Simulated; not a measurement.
# The vacancy V_B in BP (F-43m) at charge −2, part 2 of 2

Wanted: the geometry of V_B at charge −2 in BP (F-43m), and the states that it brings. We take a cell of 54 host atoms with 1 B taken out.

Plane-wave PAW DFT, r2SCAN; relaxation and single points of a defect supercell at fixed charge in a uniform background.

So far: The starting structure; Geometry, r2SCAN.

## Step 2: Geometry, r2SCAN (continued)

Level of this step: plane-wave PAW DFT, r2SCAN; relaxation of all atoms of a defect supercell at fixed charge in a uniform background; PAW set soft_1.

Step by step:

```tsv
step	energy less that of the first step (eV)	largest force component (eV/Å)
1	0.0000	1.7305
2	-1.0020	0.8877
3	-1.2682	0.0430
4	-1.2682	0.0427
5	-1.2685	0.0401
6	-1.2692	0.0036
7	-1.2692	0.0035
8	-1.2692	0.0014
9	-1.2692	0.0012
10	-1.2692	0.0014
```

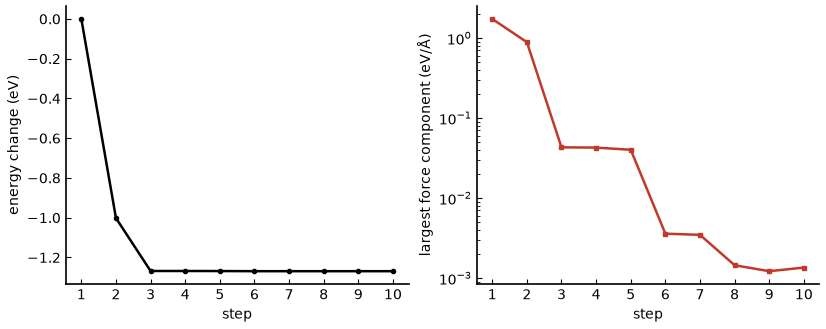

Energy and largest force along the relaxation.

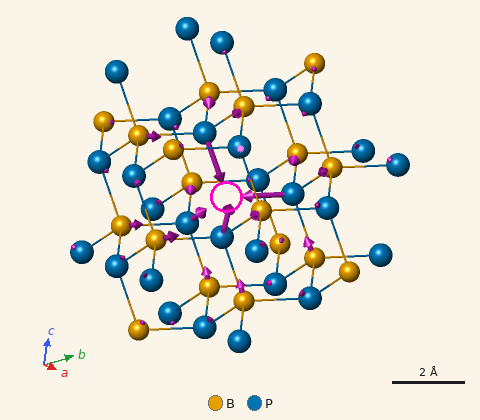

Displacements in the relaxation from the typed sites near the centre, exaggerated, the mean shift taken out; the longest in the cell stands for 0.05 Å. A ring marks the centre wherever it is empty.

The atoms that moved most (Å, from the sites as typed, ahead of the random displacement, the mean shift of all atoms taken out):

```tsv
atom	dx	dy	dz	length
P40	0.030	-0.028	-0.024	0.048
P28	-0.027	0.030	-0.025	0.047
P24	-0.027	-0.026	0.028	0.047
P22	0.016	0.015	0.014	0.026
B25	-0.011	0.009	0.011	0.018
B5	0.012	-0.011	0.008	0.018
B50	0.009	0.011	-0.010	0.017
B35	-0.009	0.011	0.007	0.016
```

The largest force component ends at 0.0014 eV/Å, within the tolerance of 0.02 eV/Å. The energy fell by 1.27 eV, counted from the randomly displaced start.

The atoms nearest to the centre after the run:

```tsv
atom	distance (Å)
P28	1.885
P40	1.887
P24	1.893
P22	1.908
B50	3.140
B45	3.143
B9	3.143
B35	3.143
B5	3.145
B29	3.146
B25	3.147
B52	3.147
B41	3.148
B11	3.149
B37	3.151
B43	3.152
```

## Step 3: Single point

This run also reports how far each state near the gap is spread, and the spin density at the nuclei.

qm2_M3.point/input.yaml

```yaml
crystal:
  checkpoint: "../qm2_M3.relax.run"
  host: checkpoint
total_charge: -2
basis:
  ecutwfc: 500
  xc_grid: 2
hamiltonian:
  xc: r2scan
  pseudopotentials: { kind: paw, paw: { folder: soft_1 } }
kpoints:
  mp_grid: { grid: [2, 2, 2], shift: [0.5, 0.5, 0.5] }
magnetization:
  spin_polarized: true
  initial_magnetization: 3
  spin_locking: { lock_magnetization: hard }
scf:
  occupations: { method: fixed }
  max_iter: 80
output:
  forces: true
  eigenvalues: true
  charged_corrections:
    epsilon: 9.31
    static_epsilon: 9.42
    defect_position: [0.666667, 0.333333, 0.666667]
  eigenstates: { localisation: true }
  populations: true
  efg: {}
checkpoint:
  read: "../qm2_M3.relax.run"
  write: "../qm2_M3.point.run"
  compress: false
  write_wavefunctions: false
  write_every: 100000
```

The run is started by

```console
> dft run input.yaml --threads 8 --pin off --max-ram 15073MiB --backend cpu --events-out ev --progress --plain --runs-dir out
```

Numbers of over 12 decimals in the logs are rounded to 6 here.

The log of the run:

```text
[...]
crystal.checkpoint: the structure is that of <dir>, a `relax` run, at its step 10: its result, under r2scan at a charge of -2 e; 53 atoms read, 0 with a starting moment; crystal.structure_sha256 for this input is
[...]
Crystal: 53 atoms, lattice volume = 602.196 Å³
Basis set: ecut = 500 eV, 15353 PW (Γ), exchange–correlation on 144×144×144 points (8 copies of the dense FFT grid, shifted against one another)
Bands: 162, of which v1, the nominal top of the filled ones, is band 108 counted from 1 (107 counted from 0)
Symmetry: 1 space group operations
[...]
k-points: 4 of 8 (time reversal used)
[...]
Stability of the state it starts from, as read at its close in the collinear treatment: not read, because the mixer in use, unlike msr1, does not test its closes by its own steps (another_mixer); its run was given moments
Starting moments: Σ|m| = 3 μB on 53 of 53 sites; this step starts from the density that it was given
[...]
SCF iter   1: F=—  HF=-24567.743413 eV  |F-HF|=—  |Δ(HF+E_count)|=         —  Δρ=6.12e-7 (↑6.12e-7 ↓5.27e-7)  dr2=6.40e-9  dr2_τ=2.22e-11  dr2_m=7.54e-11  M=3.000 μB ∫|m|=3.008 μB  β_m=1.20  ethr=9.43e-12  ⟨swp⟩=3.8  Hψ=3069  notcnv=0
[...]
SCF iter   2: F=-24567.743413 eV  HF=-24567.743413 eV  |F-HF|=2.30e-9  |Δ(HF+E_count)|=   1.85e-9  Δρ=4.89e-7 (↑4.89e-7 ↓4.34e-7)  dr2=4.50e-9  dr2_τ=1.46e-11  dr2_m=3.02e-11  M=3.000 μB ∫|m|=3.008 μB  ethr=2.98e-12  ⟨swp⟩=2.0  Hψ=2188  notcnv=0
SCF 1 converged in 2 iterations: F = -24567.743413 eV  dr2 = 4.50e-9
[...]
this state was not tested for a lower state beside it, because the mixer in use, unlike msr1, does not test its closes by its own steps (another_mixer; see scf.mixing.algorithm and scf.lower_state_search)
SCF converged after 2 iterations
Magnetization: 3.0000 μB (109.0000 up, 106.0000 down)
Absolute magnetization: 3.0093 μB (∫|ρ↑−ρ↓|, with the PAW one-centre terms)
[...]
Per-site moments (μB) at R_I (Å): [(0.00625335, 0.797570), (0.027060, 0.797394), (0.00610332, 0.797686), [... 50 left out ...]
Free energy (F): -24567.743413 eV
[...]
Internal energy: -24567.743413 eV  (E = F + TS)
E sigma→0 (E₀):  -24567.743413 eV
Fermi energy:    10.909069 (↑ 11.429058, ↓ 10.154672) eV
[...]
--- Forces (eV/Å), atoms counted from 1 ---
  atom   1  B     -0.00022649     0.00021090     0.00066771
  atom   2  P      0.00026373    -0.00037833    -0.00051320
  [... 2 atoms left out ...]
  atom   5  B      0.00046460    -0.00016374    -0.00010966
  [... 3 atoms left out ...]
  atom   9  B     -0.00095407     0.00103854     0.00081943
  [... 12 atoms left out ...]
  atom  22  P     -0.00095706     0.00043150    -0.00032697
  [... 1 atom left out ...]
  atom  24  P      0.00033898    -0.00053817     0.00065961
  [... 3 atoms left out ...]
  atom  28  P      0.00083096     0.00010017    -0.00135198
  atom  29  B      0.00079816     0.00048695    -0.00017387
  [... 5 atoms left out ...]
  atom  35  B     -0.00078905     0.00037280     0.00101879
  [... 4 atoms left out ...]
  atom  40  P     -0.00048653    -0.00054695    -0.00045797
  [... 4 atoms left out ...]
  atom  45  B     -0.00031831     0.00026111     0.00105922
  [... 4 atoms left out ...]
  atom  50  B     -0.00029491    -0.00090087     0.00097490
  [... 3 atoms left out ...]
  max |Σ_I F_I| component: 1.90e-3 eV/Å
--- PAW observables at the nuclei: V_zz in 10²¹ V/m², potentials from the cell's mean, atoms counted from 1 ---
  [... 8 lines on atoms farther from the defect left out ...]
  atom   5  B  V_zz =    -0.176583   η = 0.5921   by run symmetry: allowed
            electrostatic potential = -326.580709 V   contact ρ = 485.224552 e/Å³   contact ρ_s (e/Å³): all electrons +0.101643, valence +0.114650
  [... 6 lines on atoms farther from the defect left out ...]
  atom   9  B  V_zz =    -0.177537   η = 0.6144   by run symmetry: allowed
[...]
atom  22  P  V_zz =    -1.193494   η = 0.0106   by run symmetry: allowed
[...]
atom  24  P  V_zz =    -1.749685   η = 0.0490   by run symmetry: allowed
[...]
atom  28  P  V_zz =    -1.732671   η = 0.0498   by run symmetry: allowed
[...]
atom  29  B  V_zz =    -0.177145   η = 0.7066   by run symmetry: allowed
[...]
atom  35  B  V_zz =    -0.174476   η = 0.5946   by run symmetry: allowed
[...]
atom  40  P  V_zz =    -1.732118   η = 0.0586   by run symmetry: allowed
[...]
atom  45  B  V_zz =    -0.176789   η = 0.6745   by run symmetry: allowed
[...]
atom  50  B  V_zz =    -0.179992   η = 0.5986   by run symmetry: allowed
[...]
--- Charged-cell corrections in eV (Makov–Payne, q = -2.000 e, ε = 9.310 of the electrons, 9.420 with the ions) ---
[...]
E_corr1          = +1.058016  (monopole, q²α_M/2εL)
  F Makov-Payne    = n/a  (the rows are of the electrons' constant alone; dft place-levels tells what screens the charge)
[...]
--- Band table (eV; the first three rows and the last of 8) ---
[...]
[... further k-points left out ...]
--- Löwdin populations: 53 sites ---
  site symbol       q [e]    m [muB]
     0      B      3.6975     0.0180
     1      P      4.2833     0.0553
  [... 2 atoms left out ...]
     4      B      3.6866     0.0351
  [... 3 atoms left out ...]
     8      B      3.6882     0.0378
  [... 12 atoms left out ...]
    21      P      4.5729     0.3645
  [... 1 atom left out ...]
    23      P      4.5888     0.3514
  [... 3 atoms left out ...]
    27      P      4.5894     0.3493
    28      B      3.6906     0.0356
  [... 5 atoms left out ...]
    34      B      3.6886     0.0388
  [... 4 atoms left out ...]
    39      P      4.5896     0.3489
  [... 4 atoms left out ...]
    44      B      3.6913     0.0375
  [... 4 atoms left out ...]
    49      B      3.6866     0.0348
  [... 3 atoms left out ...]
  spilling = 0.009545 (of n_electrons = 215.000000)
```

It took 25 s on 8 threads of Intel Xeon Platinum 8375C at 2.90GHz (Ice Lake), shared host; peak memory 4.5 GiB.

From eigenstates.tsv, first k-point; energies on the run's zero. The participation number counts the atoms that a state is spread over, of 53; bands count from 0.

```tsv
spin	band	energy (eV)	occupation	participation	largest share on	share
down	100	8.347	1.00	43.7	P22	0.04
down	101	8.352	1.00	43.6	P22	0.04
down	102	8.448	1.00	45.9	P47	0.03
down	103	9.099	1.00	44.6	P40	0.03
down	104	9.103	1.00	44.6	P24	0.04
down	105	10.155	1.00	6.8	P22	0.35
down	106	10.798	0.00	9.6	P24	0.26
down	107	10.799	0.00	9.7	P40	0.25
down	108	11.553	0.00	51.6	P8	0.02
down	109	11.554	0.00	51.6	P18	0.02
down	110	11.576	0.00	50.4	P14	0.03
up	103	8.977	1.00	40.5	P24	0.06
up	104	8.978	1.00	40.5	P40	0.05
up	105	9.542	1.00	7.9	P22	0.32
up	106	10.197	1.00	10.5	P24	0.26
up	107	10.202	1.00	10.5	P40	0.22
up	108	11.429	1.00	51.8	P18	0.03
up	109	11.453	0.00	51.8	P8	0.02
up	110	11.483	0.00	50.8	P14	0.03
up	111	11.762	0.00	46.9	P36	0.03
up	112	11.780	0.00	47.0	P51	0.03
up	113	11.866	0.00	44.7	P14	0.04
```

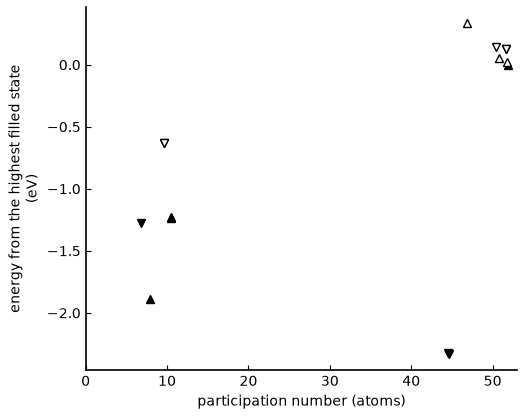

States next to the filling edge at the first k-point: energy against spread. Filled marks are occupied, open marks empty; triangles up and down are the spins.

Under r2SCAN at the first k-point of a 2×2×2 shifted mesh, the highest filled state is spin up, spread over 52 of 53 atoms, and the lowest empty one, 0.63 eV below it, is spin down, spread over 10 of 53 atoms.

Löwdin populations of the atoms near the centre, and their excess over far atoms of the same element, which can also hold differences between inequivalent host sites (the log counts sites from 0):

```tsv
atom	distance from the centre (Å)	electrons	excess
P28	1.88	4.589	0.305
P40	1.89	4.590	0.305
P24	1.89	4.589	0.304
P22	1.91	4.573	0.288
B50	3.14	3.687	-0.013
B45	3.14	3.691	-0.008
B9	3.14	3.688	-0.011
B35	3.14	3.689	-0.011
```

The largest moments in the atoms' spheres: P24 0.13, P40 0.13, P28 0.13, P22 0.12, P20 0.03, P34 0.03 μB.

Contact couplings A = (2/3) μ0 ge μB gN μN ρs / (2S h), for each element's most abundant magnetic isotope:

```tsv
atom	isotope	distance from the centre (Å)	contact spin density (e/Å³)	A (MHz)
P24	31P	1.89	2.16	193.4
P28	31P	1.88	2.16	192.9
P40	31P	1.89	2.16	192.9
P22	31P	1.91	2.05	183.5
P20	31P	4.87	0.472	42.2
P34	31P	4.86	0.393	35.1
P4	31P	4.87	0.373	33.4
P16	31P	4.87	0.316	28.3
P18	31P	5.80	0.264	23.6
P2	31P	4.87	0.251	22.5
```

From the caveats of place-levels on the r2SCAN run of this state at a 2×2×2 shifted mesh, each cut to its opening words:

- charge −2 (3 μB): it parts from the run at its places by a charge that spreads by about 2.4 Å along one vector (1.3 Å or more is wide), by its potential at epsilon 9.31, taken [...]
- charge −2 (3 μB): its moments are held at its close (magnetization.spin_locking), by a field of 0.470 eV a Bohr magneton, and its energy and levels are of the state that this [...]
- charge −2 (3 μB): flagged: stability check not made

## Step 4: What came out

| Item | Value |
| --- | --- |
| charge | −2 |
| total moment | 3.00 μB, locked in the input |
| energy over the lowest state of this charge, uncorrected | 0.92 eV |
| energy gained in the first finished relaxation of this state as set up | 1.27 eV, from the randomly displaced start |
| largest displacement from the ideal sites | 0.05 Å |
| atoms nearest to the centre | P 1.88, P 1.89, P 1.89, P 1.91, B 3.14, B 3.14, B 3.14, B 3.14, B 3.15, B 3.15, B 3.15, B 3.15, B 3.15, B 3.15 Å |
| highest filled state at the first k-point | spin up, spread over 52 of 53 atoms |
| lowest empty state at the first k-point | 0.63 eV below it, spin down, spread over 10 of 53 atoms |

What this shows: At charge −2 the cell relaxes by 1.27 eV from its start (a figure that depends in part on that start) in its first finished relaxation; after the last one (r2SCAN) atoms stand up to 0.05 Å from the ideal sites; at the first k-point the highest filled state is spread over 52 of 53 atoms and the lowest empty one lies 0.63 eV below it. place-levels (r2SCAN) holds charge −2 at 1 μB (lowest) and 3 μB (0.85 eV over the lowest), and puts (−1/−2) at 1.39 eV (with band filling) (no change of the lowest state) and (−2/−3) at 1.35 eV (with band filling) (no change of the lowest state) above the valence top, with a gap of 1.34 eV. Another run of this charge, with another spin or start, lies 0.92 eV lower under r2SCAN at a 2×2×2 shifted mesh, so this is not the ground state. The energy fell by 1.269 eV from the randomly displaced start; against the sites as typed, P40 ends farthest off, by 0.05 Å, once the mean shift is taken out. Under r2SCAN the spin or a carrier reads as spread out; as far as it is, those hyperfine couplings shrink as the cell grows and aren't those of a centre alone. Keep in mind: r2SCAN makes the gap too small and tends to spread out bound carriers.

[Logs are printed without paths, hosts, clocks, repeated set-up lines and the standing remarks that a program may print on its own settings, such as how far it seeks lower states.]

[Hosts, paths, dates, database ids (printed as entryN), source tags and the programs' standing remarks are cut or masked in the printed files.]

[A defect's name tells the site on which it was built; relaxed atoms can leave that site.]

[For some hosts the program warned that the k-mesh of the response run may be too coarse for force constants and the static dielectric constant; such warnings are not shown here.]
